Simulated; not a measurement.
# Al2O3 (R-3c): V_Al, q = −1, part 2 of 2

How does the lattice of Al2O3 (R-3c) respond to V_Al at charge −1, and which states lie at the filling edge? The model is a cell of 80 host atoms with 1 Al taken out.

Plane-wave PAW DFT, PBEsol; relaxation and single points of a defect supercell at fixed charge in a uniform background.

So far: The structure; Relaxation, PBEsol.

## 2. Relaxation, PBEsol (continued)

Level of this step: plane-wave PAW DFT, PBEsol; relaxation of all atoms of a defect supercell at fixed charge in a uniform background.

Relaxation path:

```csv
step,energy less that of the first step (eV),largest force component (eV/Å)
1,0.0000,2.9899
2,-2.4090,2.1286
3,-3.6301,0.3426
4,-3.6861,0.1915
5,-3.6361,0.4942
6,-3.7026,0.0921
7,-3.7048,0.0174
8,-3.7048,0.0174
```

Relaxation step 5 was tried and not accepted.

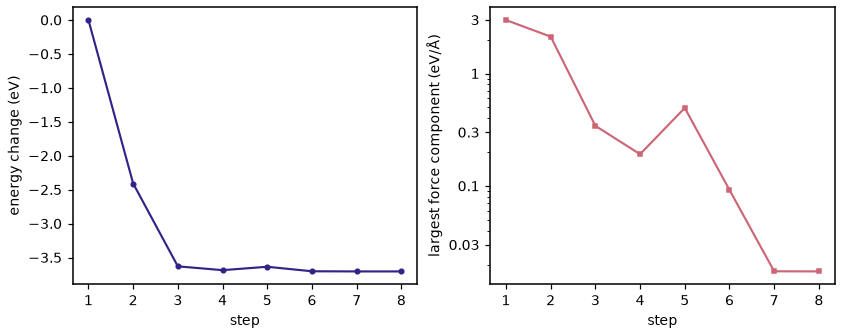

Energy and largest force along the relaxation.

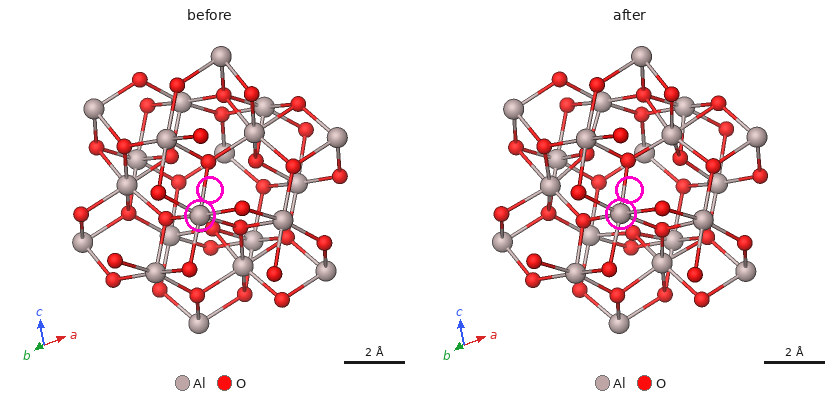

Before and after: the atoms that start within 5 Å of the centre. Al1, which moves most, is ringed if it is among them. A ring with no atom in it marks the empty centre.

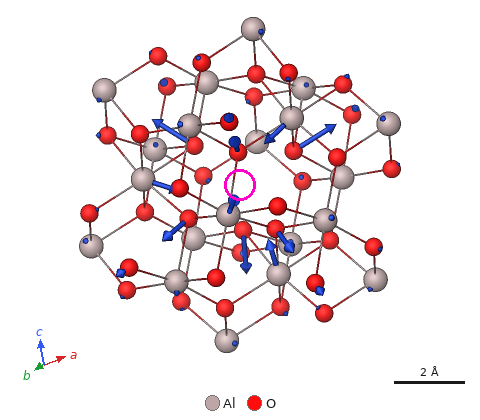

Displacements in the relaxation from the typed sites near the centre, exaggerated, the mean shift taken out; the longest in the cell stands for 0.18 Å. A ring marks the centre wherever it is empty.

The atoms that moved most (Å, from the sites as typed, ahead of the random displacement, the mean shift of all atoms taken out):

```
atom      dx      dy      dz  length
 Al1   0.000   0.000   0.176   0.176
 O48   0.166  -0.021   0.033   0.170
 O19  -0.101  -0.133   0.033   0.170
 O25  -0.064   0.154   0.032   0.170
 O17   0.036  -0.077  -0.110   0.139
 O24  -0.084   0.007  -0.110   0.139
 O46   0.048   0.069  -0.110   0.139
Al52  -0.108   0.039  -0.008   0.115
```

The largest force component ends at 0.0174 eV/Å, within the tolerance of 0.02 eV/Å. The energy fell by 3.70 eV, counted from the randomly displaced start.

The atoms nearest to the centre after the run:

| atom | distance (Å) |
| --- | --- |
| O25 | 2.020 |
| O19 | 2.025 |
| O48 | 2.030 |
| O24 | 2.108 |
| O46 | 2.112 |
| O17 | 2.116 |
| Al1 | 2.482 |
| Al32 | 2.687 |
| Al62 | 2.687 |
| Al52 | 2.696 |

## 3. Single point on the relaxed structure

Defect states can disperse in a cell of this size, so the energy is taken again at a 2×2×2 shifted mesh, on the relaxed structure. This run also reports how far each state near the gap is spread, and the spin density at the nuclei.

The sampling is now a 2×2×2 shifted mesh.

File qm1_M2.point/input.yaml:

```yaml
crystal:
  checkpoint: "../qm1_M2.relax.run"
  host: checkpoint
total_charge: -1
basis:
  ecutwfc: 420
  xc_grid: 2
hamiltonian:
  xc: pbesol
kpoints:
  mp_grid: { grid: [2, 2, 2], shift: [0.5, 0.5, 0.5] }
magnetization:
  spin_polarized: true
  initial_magnetization: 2
  spin_locking: { lock_magnetization: hard }
scf:
  occupations: { method: fermi_dirac, width: 0.01 }
  max_iter: 60
output:
  forces: true
  eigenvalues: true
  charged_corrections:
    epsilon: [3.3, 3.3, 3.26]
    static_epsilon: [9.72, 9.72, 11.81]
    defect_position: [0.426048, 0.426048, 0.426048]
  eigenstates: { localisation: true }
  populations: true
  efg: {}
  band_densities: [{ bands: [v1, v1] }, { bands: [c1, c1] }]
  write_density: true
  write_potential: true
  volumetric_format: npy
  elf: true
checkpoint:
  read: "../qm1_M2.relax.run"
  write: "../qm1_M2.point.run"
  compress: false
  write_wavefunctions: false
  write_every: 100000
```

Started as:

```bash
dft run input.yaml --threads 8 --pin off --max-ram 22609MiB --backend cpu --events-out ev --progress --plain --runs-dir out
```

Numbers of over 12 decimals in the logs are rounded to 6 here.

Output:

```text
[...]
crystal.checkpoint: the structure is that of <dir>, a `relax` run, at its step 8: its result, under pbesol at a charge of -1 e; 79 atoms read, 0 with a starting moment; crystal.structure_sha256 for this input is
[...]
Crystal: 79 atoms, lattice volume = 684.980 Å³
Basis set: ecut = 420 eV, 13367 PW (Γ), exchange–correlation on 144×144×144 points (8 copies of the dense FFT grid, shifted against one another)
Bands: 271, of which v1, the nominal top of the filled ones, is band 191 counted from 1 (190 counted from 0)
Symmetry: 1 space group operations
[...]
k-points: 4 of 8 (time reversal used)
[...]
Starting moments: Σ|m| = 2 μB on 79 of 79 sites; this step starts from the density that it was given
[...]
SCF iter  15: F=-43286.302702 eV  HF=-43286.302702 eV  |F-HF|=1.67e-10  |Δ(HF+E_count)|=   1.00e-9  Δρ=3.14e-7 (↑1.92e-7 ↓3.14e-7)  dr2=1.14e-9  dr2_m=1.14e-10  M=2.000 μB ∫|m|=2.144 μB  ethr=9.43e-12  ⟨swp⟩=8.0  Hψ=9877  notcnv=0
SCF 1 converged in 15 iterations: F = -43286.302702 eV  dr2 = 1.14e-9
[...]
SCF converged after 15 iterations
Stability checked in part: among states of this total moment the steps that led to this state did not find it unstable. No probe was made; neither looks for a lower state of another moment (fixed_total_moment; see scf.lower_state_search)
Magnetization: 2.0000 μB (192.0000 up, 190.0000 down)
Absolute magnetization: 2.1457 μB (∫|ρ↑−ρ↓|, with the PAW one-centre terms)
[...]
Per-site moments (μB) at R_I (Å): [(-0.000849137, 0.768493), (-0.000126727, 0.765603), (6.782101493559799e-5, 0.766210), [... 76 left out ...]
Free energy (F): -43286.302702 eV
[...]
Internal energy: -43286.302118 eV  (E = F + TS)
E sigma→0 (E₀):  -43286.302410 eV
Entropy (-TS):   -0.000585 eV (-0.007 meV/atom)
Fermi energy:    7.649763 (↑ 10.532830, ↓ 7.649763) eV
[...]
--- Forces (eV/Å), atoms counted from 1 ---
  atom   1  Al     0.00112348    -0.00439302    -0.10487977
  atom   2  Al    -0.00347603     0.00234983     0.07152324
  [... 14 atoms left out ...]
  atom  17  O      0.00599847     0.01242548     0.01880467
  [... 1 atom left out ...]
  atom  19  O     -0.00398716     0.05282979    -0.01901164
  [... 4 atoms left out ...]
  atom  24  O      0.00214439    -0.02382300     0.03007552
  atom  25  O      0.03227564    -0.02887374    -0.01272744
  [... 6 atoms left out ...]
  atom  32  Al     0.01394309    -0.05972624     0.13702559
  [... 13 atoms left out ...]
  atom  46  O     -0.01072720     0.00281011     0.01932206
  [... 1 atom left out ...]
  atom  48  O     -0.04402660    -0.01775821    -0.01699121
  [... 3 atoms left out ...]
  atom  52  Al     0.04585499     0.03739604     0.14162447
  [... 9 atoms left out ...]
  atom  62  Al    -0.05918568     0.02096356     0.14204973
  [... 17 atoms left out ...]
  max |Σ_I F_I| component: 3.76e-6 eV/Å
--- PAW observables at the nuclei: V_zz in 10²¹ V/m², potentials from the cell's mean, atoms counted from 1 ---
  atom   1  Al V_zz =    +0.387770   η = 0.0101   by run symmetry: allowed
            electrostatic potential = -1231.578912 V   contact ρ = 10036.760599 e/Å³   contact ρ_s (e/Å³): all electrons -0.053118, valence -0.053644
  [... 30 lines on atoms farther from the defect left out ...]
  atom  17  O  V_zz =    +2.299378   η = 0.9019   by run symmetry: allowed
[...]
atom  19  O  V_zz =    +5.778416   η = 0.6982   by run symmetry: allowed
[...]
atom  24  O  V_zz =    +2.305607   η = 0.9069   by run symmetry: allowed
[...]
atom  25  O  V_zz =    +5.777159   η = 0.6993   by run symmetry: allowed
[...]
atom  32  Al V_zz =    -0.894074   η = 0.8385   by run symmetry: allowed
[...]
atom  46  O  V_zz =    +2.301729   η = 0.9048   by run symmetry: allowed
[...]
atom  48  O  V_zz =    +5.776417   η = 0.6994   by run symmetry: allowed
[...]
atom  52  Al V_zz =    -0.897210   η = 0.8406   by run symmetry: allowed
[...]
atom  62  Al V_zz =    -0.895339   η = 0.8473   by run symmetry: allowed
[...]
F Makov-Payne    = n/a  (the rows are of the electrons' constant alone; dft place-levels tells what screens the charge)
[...]
--- Band table (eV; the first three rows and the last of 8) ---
[...]
[... further k-points left out ...]
--- Löwdin populations: 79 sites ---
  site symbol       q [e]    m [muB]
     0     Al      1.7412    -0.0059
     1     Al      1.7435    -0.0008
  [... 14 atoms left out ...]
    16      O      6.7641     0.1322
  [... 1 atom left out ...]
    18      O      6.6545     0.3634
  [... 4 atoms left out ...]
    23      O      6.7643     0.1318
    24      O      6.6545     0.3634
  [... 6 atoms left out ...]
    31     Al      1.7280    -0.0092
  [... 13 atoms left out ...]
    45      O      6.7643     0.1319
  [... 1 atom left out ...]
    47      O      6.6545     0.3633
  [... 3 atoms left out ...]
    51     Al      1.7279    -0.0092
  [... 9 atoms left out ...]
    61     Al      1.7279    -0.0092
  [... 17 atoms left out ...]
  spilling = 0.008143 (of n_electrons = 382.000000)
--- Band densities, each state counted as filled ---
  window                                       electrons  max residual (eV)  cut levels
  bands: [v1, v1]                    1.000000 + 1.000000             4.2e-5           0
  bands: [c1, c1]                    1.000000 + 1.000000             1.0e-4           0
```

Elapsed: 2.5 min, on 8 threads of Arm Neoverse V2, shared host; peak memory 6.5 GiB; 16 min of CPU time.

Under PBEsol at a 2×2×2 shifted mesh the largest force component on this structure is 0.14 eV/Å, so it isn't at rest in these settings.

From eigenstates.tsv, first k-point; energies on the run's zero. The participation number counts the atoms that a state is spread over, of 79; bands count from 0.

| spin | band | energy (eV) | occupation | participation | largest share on | share |
| --- | --- | --- | --- | --- | --- | --- |
| down | 184 | 7.081 | 1.00 | 44.1 | O8 | 0.04 |
| down | 185 | 7.135 | 1.00 | 35.8 | O5 | 0.07 |
| down | 186 | 7.167 | 1.00 | 16.7 | O25 | 0.13 |
| down | 187 | 7.551 | 1.00 | 11.3 | O24 | 0.19 |
| down | 188 | 7.552 | 1.00 | 11.2 | O17 | 0.18 |
| down | 189 | 7.568 | 1.00 | 7.8 | O17 | 0.21 |
| down | 190 | 7.777 | 0.00 | 7.2 | O48 | 0.20 |
| down | 191 | 7.821 | 0.00 | 9.8 | O19 | 0.17 |
| down | 192 | 13.682 | 0.00 | 77.6 | O36 | 0.02 |
| down | 193 | 15.153 | 0.00 | 77.2 | O26 | 0.02 |
| down | 194 | 16.148 | 0.00 | 65.5 | Al11 | 0.02 |
| up | 186 | 7.039 | 1.00 | 28.0 | O5 | 0.08 |
| up | 187 | 7.175 | 1.00 | 30.8 | O19 | 0.07 |
| up | 188 | 7.186 | 1.00 | 34.0 | O48 | 0.06 |
| up | 189 | 7.284 | 1.00 | 11.5 | O17 | 0.16 |
| up | 190 | 7.353 | 1.00 | 10.3 | O46 | 0.17 |
| up | 191 | 7.399 | 1.00 | 10.3 | O24 | 0.17 |
| up | 192 | 13.662 | 0.00 | 77.7 | O36 | 0.02 |
| up | 193 | 15.133 | 0.00 | 77.3 | O26 | 0.02 |
| up | 194 | 16.136 | 0.00 | 65.5 | Al11 | 0.02 |
| up | 195 | 16.358 | 0.00 | 56.1 | O28 | 0.03 |
| up | 196 | 16.376 | 0.00 | 68.3 | Al22 | 0.02 |

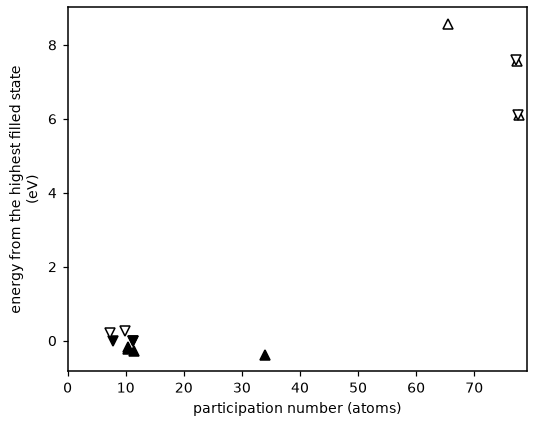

States next to the filling edge at the first k-point: energy against spread. Filled marks are occupied, open marks empty; triangles up and down are the spins.

Under PBEsol at the first k-point of a 2×2×2 shifted mesh, the highest filled state is spin down, spread over 8 of 79 atoms, and the lowest empty one, 0.21 eV above it, is spin down, spread over 7 of 79 atoms.

Löwdin populations of the atoms near the centre, and their excess over far atoms of the same element, which can also hold differences between inequivalent host sites (the log counts sites from 0):

| atom | distance from the centre (Å) | electrons | excess |
| --- | --- | --- | --- |
| O25 | 2.02 | 6.654 | -0.126 |
| O19 | 2.02 | 6.654 | -0.126 |
| O48 | 2.03 | 6.655 | -0.126 |
| O24 | 2.11 | 6.764 | -0.016 |
| O46 | 2.11 | 6.764 | -0.017 |
| O17 | 2.12 | 6.764 | -0.017 |
| Al1 | 2.48 | 1.741 | -0.002 |
| Al32 | 2.69 | 1.728 | -0.015 |

The largest moments in the atoms' spheres: O25 0.29, O19 0.29, O48 0.29, O17 0.10, O46 0.10, O24 0.10 μB.

Contact couplings A = (2/3) μ0 ge μB gN μN ρs / (2S h), for each element's most abundant magnetic isotope:

| atom | isotope | distance from the centre (Å) | contact spin density (e/Å³) | A (MHz) |
| --- | --- | --- | --- | --- |
| O25 | 17O | 2.02 | 0.218 | -9.8 |
| O48 | 17O | 2.03 | 0.218 | -9.8 |
| O19 | 17O | 2.02 | 0.218 | -9.8 |
| Al52 | 27Al | 2.70 | -0.0843 | -7.3 |
| Al62 | 27Al | 2.69 | -0.0842 | -7.3 |
| Al32 | 27Al | 2.69 | -0.0842 | -7.3 |
| Al63 | 27Al | 3.51 | -0.0743 | -6.4 |
| Al33 | 27Al | 3.51 | -0.0743 | -6.4 |
| Al53 | 27Al | 3.52 | -0.0743 | -6.4 |
| Al10 | 27Al | 3.23 | -0.0675 | -5.8 |

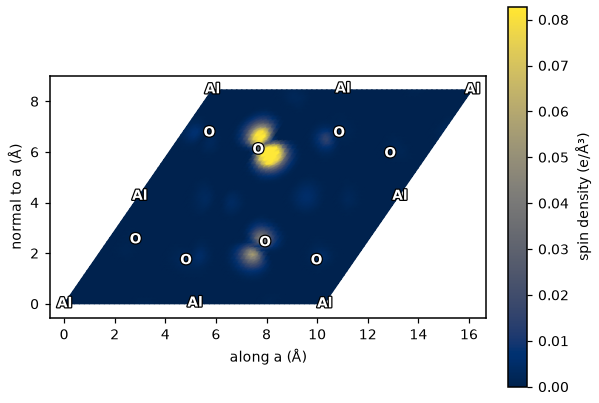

Spin density in the ac plane at fractional y = 0.426, through the centre, with atoms of O and Al within 0.45 Å of it.

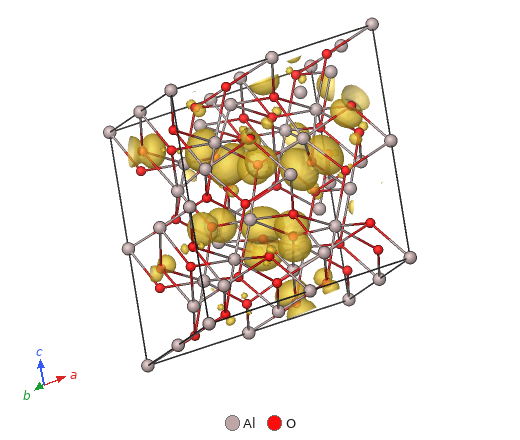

Surface of spin density = 0.023 e/Å³, which holds about 70 % of the integral of its size. Bonds to atoms that aren't drawn are left out.

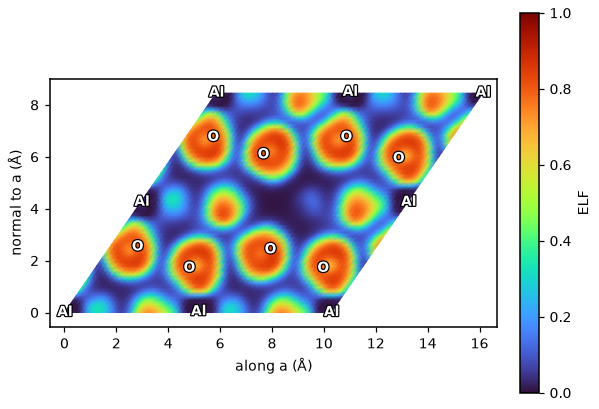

ELF in the ac plane at fractional y = 0.426, through the centre, with atoms of O and Al within 0.45 Å of it. It is the smooth field of the valence electrons, not physical close to the nuclei.

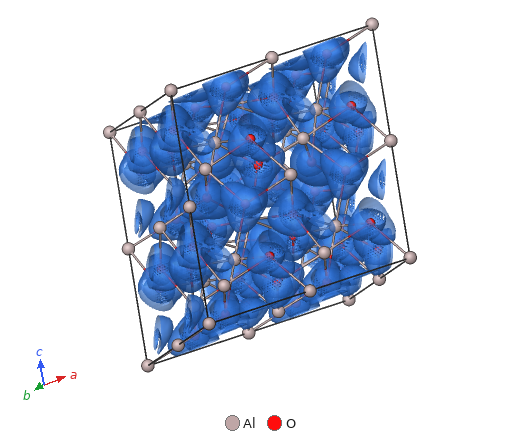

Surface of ELF = 0.8. Bonds to atoms that aren't drawn are left out.

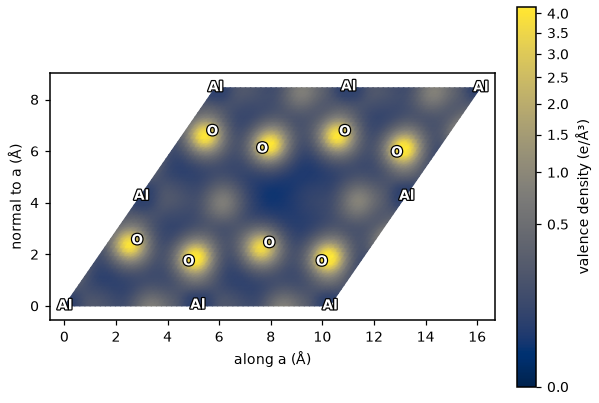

Valence density in the ac plane at fractional y = 0.426, through the centre, with atoms of O and Al within 0.45 Å of it. It is the smooth field of the valence electrons, not physical close to the nuclei. The colour scale is stretched toward low values.

From the caveats of place-levels on the PBEsol run of this state at a 2×2×2 shifted mesh, each cut to its opening words:

- charge −1 (2 μB): it parts from the run at its places by a charge that spreads by about 1.6 Å along one vector (1.4 Å or more is wide), by the spins about the atoms, where the [...]

## 4. Results

```
charge                                                                 : −1
total moment                                                           : 2.00 μB, locked in the input
energy gained in the first finished relaxation of this state as set up : 3.70 eV, from the randomly displaced start
largest displacement from the ideal sites                              : 0.18 Å
atoms nearest to the centre                                            : O 2.02, O 2.02, O 2.03, O 2.11, O 2.11, O 2.12 Å
correction by place-levels, image charge and alignment (PBEsol)        : 0.55 eV
highest filled state at the first k-point                              : spin down, spread over 8 of 79 atoms
lowest empty state at the first k-point                                : 0.21 eV above it, spin down, spread over 7 of 79 atoms
largest moment in an atom's sphere                                     : 0.29 μB on O25; 2 others come within a tenth of that
largest contact hyperfine coupling                                     : -9.8 MHz (17O, O25)
```

**Reading.** At charge −1 the cell relaxes by 3.70 eV from its start (a figure that depends in part on that start) in its first finished relaxation; after the last one (PBEsol) atoms stand up to 0.18 Å from the ideal sites; at the first k-point the highest filled state is spread over 8 of 79 atoms and the lowest empty one lies 0.21 eV above it. place-levels (PBEsol) holds charge −1 at 2 μB (lowest) and 0 μB (0.20 eV over the lowest), and puts (0/−1) at 0.57 eV and (−1/−2) at 1.16 eV above the valence top, with a gap of 6.03 eV. The energy fell by 3.705 eV from the randomly displaced start; against the sites as typed, Al1 ends farthest off, by 0.18 Å, once the mean shift is taken out. Against a neutral run at the same places, place-levels reads the difference in charge as wide (1.63 Å where it is widest against the cell, wide from 1.36 Å); the carrier so read can be that of either run. Keep in mind: PBEsol makes the gap too small and tends to spread out bound carriers; force components of up to 0.14 eV/Å remain in a run at the final settings.

[Logs are printed without paths, hosts, clocks, repeated set-up lines and the standing remarks that a program may print on its own settings, such as how far it seeks lower states.]

[Hosts, paths, dates, database ids (printed as entryN), source tags and the programs' standing remarks are cut or masked in the printed files.]

[A defect's name tells the site on which it was built; relaxed atoms can leave that site.]

[For some hosts the program warned that the k-mesh of the response run may be too coarse for force constants and the static dielectric constant; such warnings are not shown here.]
